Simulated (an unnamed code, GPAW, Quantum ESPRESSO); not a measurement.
# Bands by layer and vacuum level of monolayer Al5BiN4, part 2 of 5

Aim: the bands that angle-resolved photoemission would see on monolayer Al5BiN4, and the vacuum level. Spin–orbit coupling is left out of the bands unless a step names it.

unnamed code, Quantum ESPRESSO 7.5 and GPAW 26.7.0; DFT, PBEsol, plane-wave PAW, default files, scalar-relativistic (the session's first sound run).

So far. Step 2 (The crystal that the slab is cut from): The run ends at a pressure of -3.40 GPa, with forces up to 0.12 eV/Å.

## Step 3: Relaxation

System of this step: Al5BiN4. The cell holds 10 atoms: 5 Al, 4 N and 1 Bi. Its edges and angles: a = 3.140 Å, b = 3.140 Å, c = 28.019 Å, α = 90.0°, β = 90.0°, γ = 120.0°. It derives from Al5BiN4. How the cell was made: sheets cut from a layered crystal; 1 sheet. Regions: L1, 1 atom (1 Al); L2, 1 atom (1 N); L3, 1 atom (1 Al); mid, 3 atoms (2 Al and 1 N); rest, 4 atoms (2 N, 1 Al and 1 Bi). Vacuum lies along c.

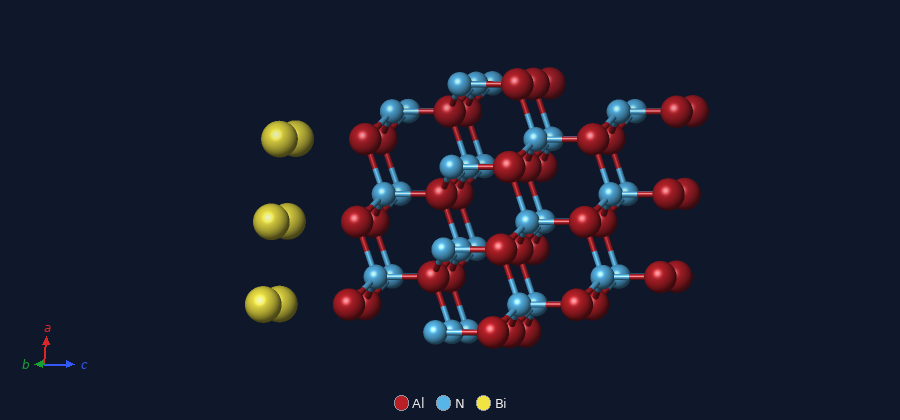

The cell of this step (aluminium red, nitrogen blue, bismuth yellow). 3×2×1 cells are drawn. Some periodic images of atoms are drawn too.

Levels and vacuum steps follow bond lengths, so the atoms are relaxed first. A dipole correction cancels the field between unlike faces. A dispersion term is on.

Contents of input.yaml:

```yaml
crystal:
  lattice:
    - [3.139918976, 0.0, 0.0]
    - [-1.569959488, 2.719249599, 0.0]
    - [0.0, 0.0, 28.0190143415]
  atoms:
    - { symbol: Al, position: [0.666666667, 0.333333333, 0.732324631] }
    - { symbol: "N", position: [0.666666667, 0.333333333, 0.663287149] }
    - { symbol: Al, position: [0.333333333, 0.666666667, 0.642230431] }
    - { symbol: "N", position: [0.333333333, 0.666666667, 0.573603263] }
    - { symbol: Al, position: [0.0, 0.0, 0.551772252] }
    - { symbol: "N", position: [0.0, 0.0, 0.483071211] }
    - { symbol: Al, position: [0.666666667, 0.333333333, 0.461195659] }
    - { symbol: "N", position: [0.666666667, 0.333333333, 0.392416667] }
    - { symbol: Al, position: [0.333333333, 0.666666667, 0.370106183] }
    - { symbol: Bi, position: [0.333333333, 0.666666667, 0.267675369] }
kpoints:
  mp_grid: { grid: [12, 12, 1] }
scf:
  occupations: { method: fermi_dirac, width: 0.05 }
  n_extra_bands: 10
hamiltonian:
  xc: pbesol
  pseudopotentials: { kind: paw }
  dispersion: d3bj
output:
  forces: true
  write_potential: true
  volumetric_format: []
efield:
  axis: 3
  dipole_correction: true
relax:
  f_tol: 0.03
  max_steps: 45
  cell: { fix: [c, alpha, beta] }
```

Command:

```console
$ dft run input.yaml --threads 4 --pin off --max-ram 12288MiB --backend cpu --events-out ev --progress --plain --runs-dir out
```

Numbers of over 12 decimals in the logs are rounded to 6 here.

The log of the run:

```text
[...]
Crystal: 10 atoms, lattice volume = 239.233 Å³
Basis set: ecut = 420 eV, 4665 PW (Γ), exchange–correlation on 48×48×384 points (8 copies of the dense FFT grid, shifted against one another)
Bands: 35, of which v1, the nominal top of the filled ones, is band 25 counted from 1 (24 counted from 0)
Symmetry: 6 space group operations
[...]
k-points: 19 of 144 (time reversal used)
[...]
SCF iter   1: F=—  HF=-16390.868371 eV  |F-HF|=—  |Δ(HF+E_count)|=         —  Δρ=7.32e-3  dr2=4.73e-1  ethr=1.77e-3  p=0.001 e·Å  D=1.02e-3 V/Å  ΔV_dip=-0.03 eV  dr2_dipole=1.56e-1  V_vac-E_F(+/−)=4.16/4.20 eV  ⟨swp⟩=9.6  Hψ=3982  notcnv=0  defer=18
efield: sawtooth ramp at fractional position 0.9500 (placed from the atoms, in the widest stretch of the axis that holds none; the zero of the levels goes with the place), width 0.1000; the density the first Hamiltonian is built on has a dipole p = 0.001 e·Å; the dipole correction subtracts the counter field D = 1.02e-3 V/Å, which shifts the + side's vacuum level by -0.03 eV against the − side's; the planar-averaged density in the ramp window peaks in size at 1.6e-4 e/Å³
[...]
SCF iter   2: F=—  HF=-16390.959506 eV  |F-HF|=—  |Δ(HF+E_count)|=   9.11e-2  Δρ=1.24e-2  dr2=7.59e-1  ethr=9.46e-4  p=0.029 e·Å  D=2.18e-2 V/Å  ΔV_dip=-0.61 eV  dr2_dipole=6.24e-2  V_vac-E_F(+/−)=4.11/4.72 eV  ⟨swp⟩=3.7  Hψ=1458  notcnv=0  defer=56
[...]
SCF iter   9: F=-16390.806623 eV  HF=-16390.806623 eV  |F-HF|=2.84e-8  |Δ(HF+E_count)|=   3.64e-7  Δρ=4.19e-6  dr2=6.16e-8  ethr=2.00e-10  p=0.013 e·Å  D=9.92e-3 V/Å  ΔV_dip=-0.28 eV  dr2_dipole=3.46e-9  V_vac-E_F(+/−)=4.10/4.38 eV  ⟨swp⟩=11.9  Hψ=5468  notcnv=0
SCF 1 converged in 9 iterations: F = -16390.806623 eV  dr2 = 6.16e-8
[...]
relax step   1: F+E_penalty+E_count = -16390.80662264 eV  Δ(F+E_penalty+E_count) = +0.000e0 eV  max|allowed force component| = 4.093e-1 eV/Å  Δτ_max = 0.0000 Å  P = -3.323 GPa  Ω = 239.233 Å³  fix = [c, alpha, beta]  reactions: c -3.331 GPa  (9 SCF iters, dr2 threshold 1.00e-7 eV, accepted)
Crystal: 10 atoms, lattice volume = 234.310 Å³
Basis set: ecut = 420 eV, 4521 PW (Γ), exchange–correlation on 48×48×384 points (8 copies of the dense FFT grid, shifted against one another)
[...]
iter 1 solved again at ethr=2.14e-4 eV; its pass at ethr=3.10e-3 eV (dr2=1.07e-1 eV) is discarded
SCF iter   1: F=—  HF=-16390.891380 eV  |F-HF|=—  |Δ(HF+E_count)|=         —  Δρ=5.51e-3  dr2=1.09e-1  ethr=2.14e-4  p=0.013 e·Å  D=9.92e-3 V/Å  ΔV_dip=-0.28 eV  dr2_dipole=1.27e-3  V_vac-E_F(+/−)=4.18/4.46 eV  ⟨swp⟩=3.3  Hψ=4008  notcnv=0
efield: sawtooth ramp at fractional position 0.9500 (handed on by an earlier solve), width 0.1000; the density the first Hamiltonian is built on has a dipole p = 0.013 e·Å; the dipole correction subtracts the counter field D = 9.92e-3 V/Å, which shifts the + side's vacuum level by -0.28 eV against the − side's; the planar-averaged density in the ramp window peaks in size at 4.5e-6 e/Å³
[...]
SCF iter   2: F=—  HF=-16390.920143 eV  |F-HF|=—  |Δ(HF+E_count)|=   2.88e-2  Δρ=6.74e-3  dr2=2.81e-1  ethr=2.14e-4  p=0.008 e·Å  D=6.51e-3 V/Å  ΔV_dip=-0.18 eV  dr2_dipole=1.54e-3  V_vac-E_F(+/−)=4.01/4.20 eV  ⟨swp⟩=5.2  Hψ=1834  notcnv=0  defer=22  recentre
[...]
SCF iter   7: F=-16390.866235 eV  HF=-16390.866235 eV  |F-HF|=2.55e-8  |Δ(HF+E_count)|=   4.70e-7  Δρ=1.64e-5  dr2=6.71e-7  ethr=2.00e-9  p=0.016 e·Å  D=1.20e-2 V/Å  ΔV_dip=-0.34 eV  dr2_dipole=1.72e-8  V_vac-E_F(+/−)=4.10/4.43 eV  ⟨swp⟩=12.9  Hψ=5919  notcnv=0
SCF 2 converged in 7 iterations: F = -16390.866235 eV  dr2 = 6.71e-7
relax step   2: F+E_penalty+E_count = -16390.86623538 eV  Δ(F+E_penalty+E_count) = -5.961e-2 eV  max|allowed force component| = 8.911e-1 eV/Å  Δτ_max = 0.1859 Å  P = -0.789 GPa  Ω = 234.310 Å³  energy of the carried Pulay correction = +5.884e-3 eV  fix = [c, alpha, beta]  reactions: c -0.337 GPa  (7 SCF iters, dr2 threshold 1.00e-6 eV, accepted)
Crystal: 10 atoms, lattice volume = 232.499 Å³
Basis set: ecut = 420 eV, 4497 PW (Γ), exchange–correlation on 48×48×384 points (8 copies of the dense FFT grid, shifted against one another)
[...]
SCF iter   7: F=-16390.927724 eV  HF=-16390.927724 eV  |F-HF|=4.28e-7  |Δ(HF+E_count)|=   6.11e-7  Δρ=1.21e-5  dr2=8.40e-7  ethr=2.00e-9  p=0.008 e·Å  D=5.98e-3 V/Å  ΔV_dip=-0.17 eV  dr2_dipole=9.39e-10  V_vac-E_F(+/−)=4.07/4.24 eV  ⟨swp⟩=12.4  Hψ=5690  notcnv=0
SCF 3 converged in 7 iterations: F = -16390.927724 eV  dr2 = 8.40e-7
relax step   3: F+E_penalty+E_count = -16390.92772401 eV  Δ(F+E_penalty+E_count) = -6.149e-2 eV  max|allowed force component| = 6.721e-2 eV/Å  Δτ_max = 0.0839 Å  P = -0.167 GPa  Ω = 232.499 Å³  energy of the carried Pulay correction = +8.080e-3 eV  fix = [c, alpha, beta]  reactions: c -0.535 GPa  (7 SCF iters, dr2 threshold 1.00e-6 eV, accepted)
[...]
relax step   4: F+E_penalty+E_count = -16390.92868311 eV  Δ(F+E_penalty+E_count) = -9.591e-4 eV  max|allowed force component| = 2.676e-2 eV/Å  Δτ_max = 0.0224 Å  P = +0.002 GPa  Ω = 232.672 Å³  energy of the carried Pulay correction = +7.870e-3 eV  fix = [c, alpha, beta]  reactions: c +0.011 GPa  (7 SCF iters, dr2 threshold 2.82e-7 eV, accepted)
[...]
relax step   5: F+E_penalty+E_count = -16390.92209653 eV  Δ(F+E_penalty+E_count) = +6.587e-3 eV  max|allowed force component| = 2.646e-2 eV/Å  Δτ_max = 0.0000 Å  P = -0.049 GPa  Ω = 232.672 Å³  fix = [c, alpha, beta]  reactions: c -0.019 GPa  stress off target by 6.31e-2 GPa on what of the cell is left free  SCF on the basis re-selected at this cell (its energy is not comparable with the rows above)  (7 SCF iters)
[...]
relax step   6: F+E_penalty+E_count = -16390.92241304 eV  Δ(F+E_penalty+E_count) = -3.165e-4 eV  max|allowed force component| = 6.795e-3 eV/Å  Δτ_max = 0.0026 Å  P = +0.006 GPa  Ω = 232.482 Å³  energy of the carried Pulay correction = +2.297e-4 eV  fix = [c, alpha, beta]  reactions: c -0.017 GPa  (7 SCF iters, dr2 threshold 9.94e-9 eV, accepted)
[...]
SCF iter   1: F=—  HF=-16390.922159 eV  |F-HF|=—  |Δ(HF+E_count)|=         —  Δρ=5.26e-6  dr2=4.59e-8  ethr=6.10e-7  p=0.008 e·Å  D=6.24e-3 V/Å  ΔV_dip=-0.17 eV  dr2_dipole=1.34e-8  V_vac-E_F(+/−)=4.07/4.25 eV  ⟨swp⟩=4.0  Hψ=6318  notcnv=0
[...]
eigensolver tolerance schedule: the retry pair's looser diagonalisation over-reported the residual by 6640.16 of it (diagonalisation noise at an unbounded share of the residual, at the tolerance the schedule requests for it); recorded, not acted on — ethr = c·dr2/N_el stays at c = 1.0e-1
[...]
SCF iter   2: F=—  HF=-16390.922197 eV  |F-HF|=—  |Δ(HF+E_count)|=   3.85e-5  Δρ=6.79e-6  dr2=1.85e-7  ethr=9.18e-11  p=0.008 e·Å  D=6.25e-3 V/Å  ΔV_dip=-0.18 eV  dr2_dipole=9.47e-9  V_vac-E_F(+/−)=4.07/4.25 eV  ⟨swp⟩=4.7  Hψ=2142  notcnv=0
[...]
SCF iter   8: F=-16390.922197 eV  HF=-16390.922197 eV  |F-HF|=3.64e-12  |Δ(HF+E_count)|=  3.64e-11  Δρ=5.84e-8  dr2=7.48e-12  ethr=1.00e-12  p=0.008 e·Å  D=6.25e-3 V/Å  ΔV_dip=-0.17 eV  dr2_dipole=1.74e-12  V_vac-E_F(+/−)=4.07/4.25 eV  ⟨swp⟩=10.7  Hψ=3951  notcnv=0
SCF 7 converged in 8 iterations: F = -16390.922197 eV  dr2 = 7.48e-12
relax step   7: F+E_penalty+E_count = -16390.92219711 eV  Δ(F+E_penalty+E_count) = +2.159e-4 eV  max|allowed force component| = 6.797e-3 eV/Å  Δτ_max = 0.0000 Å  P = +0.005 GPa  Ω = 232.482 Å³  fix = [c, alpha, beta]  reactions: c -0.018 GPa  stress off target by 1.68e-2 GPa on what of the cell is left free  SCF on the basis re-selected at this cell (its energy is not comparable with the rows above)  (8 SCF iters)
[...]
WARN: The output density's exchange-correlation potential varies sharply where the density is thin. Do not read a vacuum level from v_tot or v_xc, or from such a field of the output density. On a cell that repeats whose density bears no net charge and no dipole along the vacuum's axis use v_es (v_loc + v_h of the components); under efield.dipole_correction with no amplitude use v_es + v_field, which holds any externa [...]
SCF converged after 8 iterations
Free energy (F): -16390.922197 eV
[...]
Internal energy: -16390.915137 eV  (E = F + TS)
E sigma→0 (E₀):  -16390.918667 eV
Entropy (-TS):   -0.007060 eV (-0.706 meV/atom)
Fermi energy:    3.600359 eV
Dipole field:    D = 0.006247 V/Å  (p = 0.008026 e·Å, saw-weighted, corrected)
Work function:   Φ+ = 4.0726 eV   Φ− = 4.2476 eV
Levels:          The Fermi level and band energies are counted from a zero that moves with the ramp; work functions are not
[...]
--- Forces (eV/Å), atoms counted from 1 ---
  atom   1  Al    -0.00000000    -0.00000000    -0.00163790
  atom   2  N     -0.00000000     0.00000000     0.00679851
  atom   3  Al     0.00000000     0.00000000    -0.00653989
  atom   4  N     -0.00000000    -0.00000000     0.00583830
  atom   5  Al     0.00000000     0.00000000    -0.00585967
  atom   6  N     -0.00000000    -0.00000000     0.00566685
  atom   7  Al     0.00000000     0.00000000    -0.00541061
  atom   8  N      0.00000000    -0.00000000     0.00463195
  atom   9  Al     0.00000000     0.00000000    -0.00389937
  atom  10  Bi     0.00000000    -0.00000000     0.00042304
  max |Σ_I F_I| component: 1.12e-5 eV/Å
--- Stress (GPa, compression-positive) ---
        0.016832      -0.000000      -0.000000
       -0.000000       0.016832       0.000000
       -0.000000      -0.000000      -0.017662
  P = ⅓ Tr σ = 0.0053 GPa (0.053 kbar)
--- Band table (eV; the first three rows and the last of 19) ---
  k-point 0: bands = [... 21 lower, 1.0135, 1.1795, 1.1795, 4.9398, 5.3008, 6.6353, 7.3616, 7.8328, ... 6 higher]
  k-point 1: bands = [... 21 lower, 0.9618, 1.0279, 1.1616, 5.2232, 5.4908, 6.8392, 7.5463, 8.0211, ... 6 higher]
  k-point 2: bands = [... 21 lower, 0.8093, 1.0758, 1.0812, 5.7363, 5.9440, 6.9266, 7.2878, 7.8824, ... 6 higher]
  k-point 18: bands = [... 21 lower, -0.1409, 0.4073, 0.5683, 3.3280, 3.6702, 3.6788, 4.6470, 6.7425, ... 6 higher]
--- Relaxed structure (5 steps of the walk, 5 accepted, 2 SCFs on fresh bases) ---
  F+E_penalty+E_count = -16390.92219711 eV   max|allowed force component| = 6.797e-3 eV/Å   (the final SCF, on the basis selected at the relaxed cell)
  cell:  # Å, volume = 232.4821 Å³
    - [3.095302, 0, 0]
    - [-1.547651, 2.680610, 0]
    - [0, 0, 28.0190143415]
  atoms:
    - { symbol: Al, position: [0.666667, 0.333333, 0.729981] }
    - { symbol: N, position: [0.666667, 0.333333, 0.661906] }
    - { symbol: Al, position: [0.333333, 0.666667, 0.640286] }
    - { symbol: N, position: [0.333333, 0.666667, 0.572803] }
    - { symbol: Al, position: [-3.391995698490923e-19, 0, 0.550745] }
    - { symbol: N, position: [0, 0, 0.483306] }
    - { symbol: Al, position: [0.666667, 0.333333, 0.461282] }
    - { symbol: N, position: [0.666667, 0.333333, 0.393849] }
    - { symbol: Al, position: [0.333333, 0.666667, 0.371422] }
    - { symbol: Bi, position: [0.333333, 0.666667, 0.272103] }
```

It took 24 s on 4 threads of Arm Neoverse V2, shared host; peak memory 0.6 GiB; 94 s of CPU time.

Step by step:

| step | energy less that of the first step (eV) | largest force component (eV/Å) | pressure (GPa) | volume (Å³) |
| --- | --- | --- | --- | --- |
| 1 | 0.0000 | 0.4093 | -3.32 | 239.23 |
| 2 | -0.0596 | 0.8911 | -0.79 | 234.31 |
| 3 | -0.1211 | 0.0672 | -0.17 | 232.50 |
| 4 | -0.1221 | 0.0268 | 0.00 | 232.67 |
| 5* | -0.1155 | 0.0265 | -0.05 | 232.67 |
| 6 | -0.1158 | 0.0068 | 0.01 | 232.48 |
| 7* | -0.1156 | 0.0068 | 0.01 | 232.48 |

Relaxation steps marked * repeat the geometry before them on a plane-wave basis chosen anew for their cell, so energy and pressure can jump there.

Forces are held to the 6 operations that the run works with; a distortion that breaks them can't arise in this run.

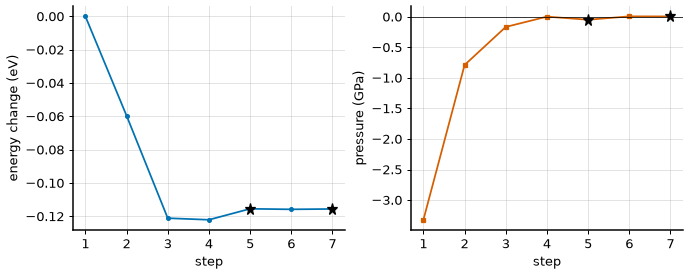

Energy and pressure along the relaxation. Stars mark steps on a basis chosen anew.

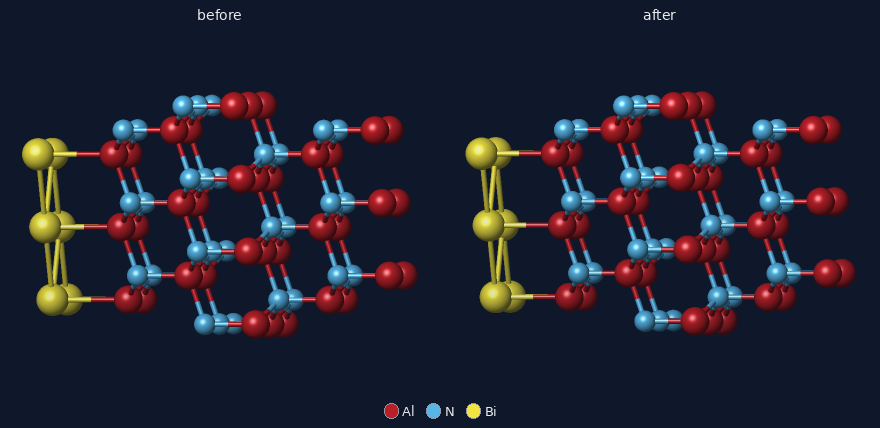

The structure before and after the relaxation, drawn at the same scale.

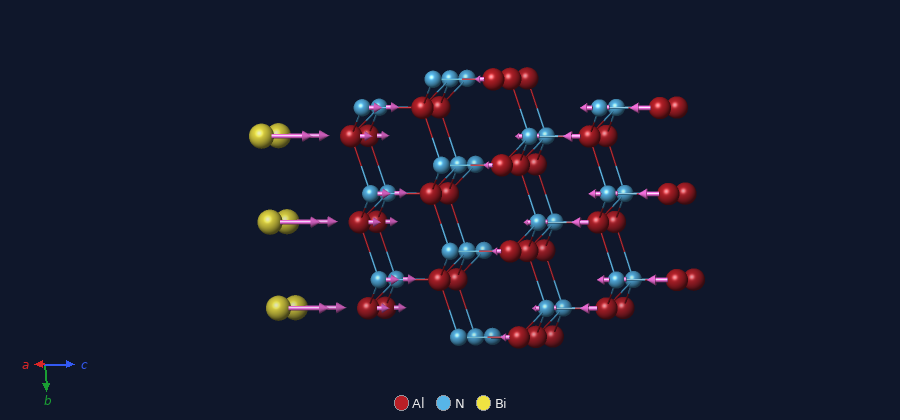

Displacements in the relaxation, exaggerated, measured against the changing cell; the longest in the cell stands for 0.12 Å. 2×3×1 cells are drawn. Some periodic images of atoms are drawn too.

| cell as run | before | after | change |
| --- | --- | --- | --- |
| a (Å) | 3.140 | 3.095 | -1.4 % |
| b (Å) | 3.140 | 3.095 | -1.4 % |

The atoms that moved most (Å, along periodic axes as changes of fractional coordinates times the final cell, across vacuum about the mean position):

| atom | dx | dy | dz | length |
| --- | --- | --- | --- | --- |
| Bi10 | 0.000 | 0.000 | 0.124 | 0.124 |
| Al1 | 0.000 | 0.000 | -0.066 | 0.066 |
| Al3 | 0.000 | 0.000 | -0.054 | 0.054 |
| N8 | 0.000 | 0.000 | 0.040 | 0.040 |
| N2 | 0.000 | 0.000 | -0.039 | 0.039 |
| Al9 | 0.000 | 0.000 | 0.037 | 0.037 |
| Al5 | 0.000 | 0.000 | -0.029 | 0.029 |
| N4 | 0.000 | 0.000 | -0.022 | 0.022 |

This step gave:

- free energy: -16390.9222 eV
- energy at zero smearing: -16390.9187 eV
- smearing term TS: 0.007060 eV
- Fermi energy: 3.600 eV
- pressure: 0.005334 GPa
- work function, upper face: 4.073 eV
- work function, lower face: 4.248 eV

The relaxation ends with a largest force component of 0.0068 eV/Å.

[end of part 2 of 5]

[Logs are printed without paths, hosts, clocks, repeated set-up lines and the standing remarks that a program may print on its own settings, such as how far it seeks lower states.]

[Hosts, paths, dates, database ids (printed as entryN), source tags and the programs' standing remarks are cut or masked in the printed files.]

[Maps of the electrostatic potential energy from the unnamed code leave out the sawtooth potential of an applied field or a dipole correction, so their vacuum need not be flat; work functions include it.]
